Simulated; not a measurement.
# MoTe₂: states at the band edges and the Seebeck coefficient

MoTe₂, hexagonal, space group P6₃/mmc (No. 194), with a = 3.518 Å and c = 13.974 Å. The bands were computed in the unnamed code with LDA on 18 × 18 × 4 k-points. The Boltzmann equation is solved for rigid bands with a constant relaxation time τ. The cell is the measured one.

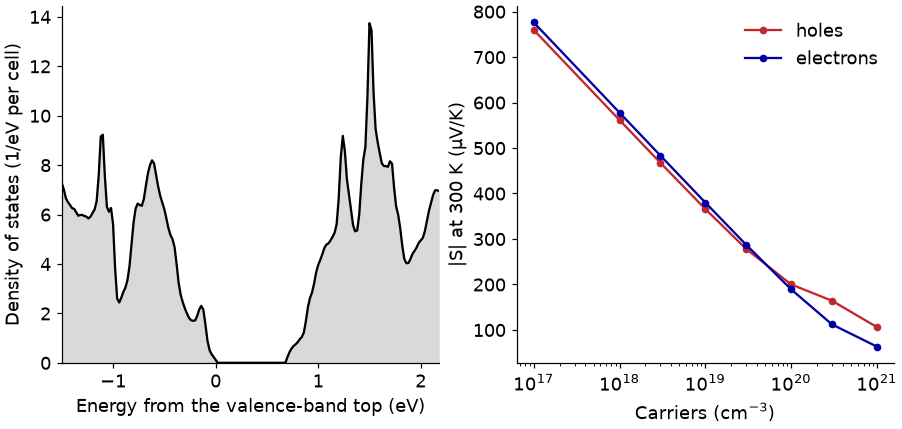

The computed gap is 0.69 eV; gaps from LDA are as a rule too small. Within 0.3 eV of the edges of the gap the cell has 0.44 states below and 0.47 above, both spins counted. The two edges are alike, and so is |S|: 200 µV/K for holes and 189 µV/K for electrons at 10²⁰ cm⁻³. The bands have no spin–orbit coupling, which in a crystal with Te shifts and splits the band edges somewhat.

Wall times in the study that this comes from, which may hold more runs than are used here (unnamed code, LDA, Te2Mo, 6 atoms, cutoff 420 eV), all on 4 threads of Arm Neoverse V2, shared host:

| run | k-mesh | dense mesh | runs | wall time |
| --- | --- | --- | --- | --- |
| SCF | 6×6×2 | – | 1 | 2 s |
| relaxation of atoms | 9×9×2 | – | 1 | 12 s |
| SCF, dense-mesh levels and bands, from a saved state | 9×9×2 | 18×18×4 | 1 | 14 s |
| SCF and states at listed k-points, from a saved state | 9×9×2 | – | 3 | 3.8 to 20 s each |
